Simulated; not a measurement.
Consider HfS2 (layers cut from the bulk crystal).

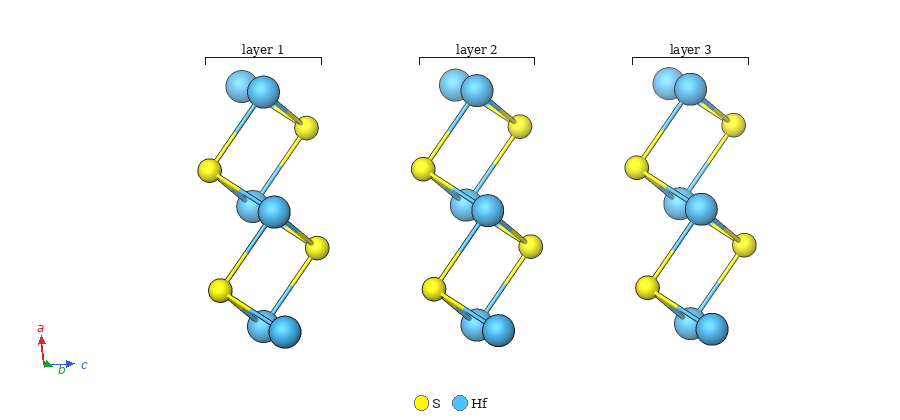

The structure (sulfur yellow, hafnium blue). 2×1×1 cells are drawn. Some periodic images of atoms are drawn too.

The cell holds 9 atoms: 6 S and 3 Hf. Cell: a = 3.615 Å, b = 3.615 Å, c = 52.100 Å, α = 90.0°, β = 90.0°, γ = 120.0°. It derives from HfS2. Regions: layer 1, 3 atoms (2 S and 1 Hf); layer 2, 3 atoms (2 S and 1 Hf); layer 3, 3 atoms (2 S and 1 Hf). Vacuum lies along c.

```xyz
9
Lattice="3.6147 0.0000 0.0000 -1.8073 3.1304 0.0000 0.0000 0.0000 52.1000" Properties=species:S:1:pos:R:3
S     0.0000    2.0869   18.8239
Hf    0.0000    0.0000   20.2796
S     1.8073    1.0435   21.7327
S     0.0000    2.0869   24.5976
Hf    0.0000    0.0000   26.0500
S     1.8073    1.0435   27.5024
S     0.0000    2.0869   30.3673
Hf    0.0000    0.0000   31.8204
S     1.8073    1.0435   33.2761
```

The structure was relaxed with PBE-D3(BJ). At the settings of the band run the largest force is still 0.09 eV/Å. The runs that relaxed it are not among those shown. Spin-orbit coupling is left out unless a run names it.

Gaps computed with an electronic-structure code without a self-energy: PBE 1.10 eV, PBE+SOC 1.04 eV and HSE06 1.93 eV.

Question: Estimate the G0W0@PBE gap with 6×6×1 mesh, 473 empty bands, screening to 50 eV, PAW set soft_1 files.

About 1.92 eV: on its mesh the run moves the gap from 1.10 eV by +0.82 eV. Among the scalar-relativistic levels given, HSE06 is nearest (+0.01 eV). Spin-orbit coupling is not in that value; its −0.06 eV at the PBE level would bring it to about 1.86 eV. Bands and cutoff are finite, so the gap is not at the basis limit. The miss can reach some tenths of an eV and take either sign; the mesh is an error of its own. The mesh in the plane is coarse for a sheet; gap and any exciton binding can still move on denser ones. The many-body steps are scalar-relativistic: spin-orbit coupling is not in them.

Measured cost of this study's runs, whether or not they are used above (HfS2, 9 atoms, k-mesh 6×6×1, cutoff 420 eV), all on 4 threads of Arm Neoverse V2, shared host:

| run | level | empty bands | screening cutoff | frequencies | wall time |
| --- | --- | --- | --- | --- | --- |
| SCF and bands | PBE | – | – | – | 13 s |
| G0W0 | PBE | 473 | 50 eV | contour deformation | 6 min |
| SCF and bands | HSE06 | – | – | – | 4 min |
| SCF and bands | PBE, spin-orbit | – | – | – | 89 s |

[Paths, hosts, dates, memory and timing lines, banners, echoed tables and standing remarks are left out of the program output.]

[Logs are printed without paths, hosts, clocks, repeated set-up lines and the standing remarks that a program may print on its own settings, such as how far it seeks lower states.]

[Runs of the session that timed out or met a known fault of the program may be left out.]

[Cells called generated may have been cut or substituted from an entry of the Crystallography Open Database or the Materials Project.]

[Hosts, paths, dates, database ids (printed as entryN), source tags and the programs' standing remarks are cut or masked in the printed files.]
